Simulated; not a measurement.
## Single-point calculation of H$_{2}$

System: H$_{2}$.
Method: RKS B2PLYP (frozen core)/def2-TZVPP.

The geometry comes from this level: PBE0-D4/def2-TZVP.

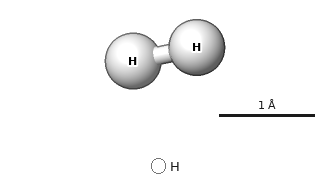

**Figure 1.** The structure as given in the input (ball-and-stick view, seen at a tilt). Bond lengths as drawn: H–H 0.75 Å.

**The input**
```yaml
crystal:
  periodic: [false, false, false]
  atoms:
    - {symbol: H, position_ang: [-1.328956, -1.279583, 0.575444]}
    - {symbol: H, position_ang: [-0.584777, -1.332471, 0.580619]}
basis:
  gaussian: {orbitals: def2-TZVPP}
hamiltonian: {xc: {name: B2PLYP}}
```

Machine: 4 threads of Arm Neoverse V2, 23 GiB of memory available, shared host.

Command:
```bash
dft run in.yaml --threads 4 --pin off --events-out ev --progress --plain --max-ram 9574MiB
```

**The program's output**
```
Functional definition: B2PLYP
  name "B2PLYP"
  cite "Grimme, J. Chem. Phys. 124, 034108 (2006) doi:10.1063/1.2148954"
  cite "Becke, Phys. Rev. A 38, 3098 (1988) doi:10.1103/PhysRevA.38.3098"
  cite "Lee, Yang & Parr, Phys. Rev. B 37, 785 (1988) doi:10.1103/PhysRevB.37.785"
  parameter a = 0.53
  parameter c = 0.27
  exchange = (1 - a)*b88_x + a*exact_x
  correlation = (1 - c)*lyp_c + c*(mp2_os + mp2_ss)
145 factors; integrals over basis functions are off by at most 7.3e-4 eV
mean field evaluation 1: about -31.5484 eV, gradient 2.6e0 eV
mean field evaluation 2: about -31.5449 eV, gradient 2.6e0 eV
mean field evaluation 4: about -31.5585 eV, gradient 1.5e-2 eV
mean field evaluation 8: about -31.5585 eV, gradient 3.1e-5 eV
mean field -31.55852003 eV, -1.1597542199 hartree, gradient 1.0e-6 eV, S^2 0.000000; 0 other end points of the search recorded, 0 dependent functions left out
reference -31.55860944 eV, -1.1597575057 hartree; 1, 1 occupied and 27, 27 virtual orbitals, 145 factors
second order -1.02364024 eV of doubles, -0.00000000 eV of singles
Total energy: -31.83499230 eV, -1.1699143886 hartree
```

**Results in brief**

| quantity | value |
| --- | --- |
| outcome | converged |
| total energy | −31.8350 eV |
| mean-field energy | −31.5586 eV |
| SCF solution under orbital rotations | stable |
| peak memory | 0.44 GiB |

The run behind this (2 atoms in its input) needed 0.1 s on 4 threads of Arm Neoverse V2. The machine was shared, so the time is rough. The program was a development build.
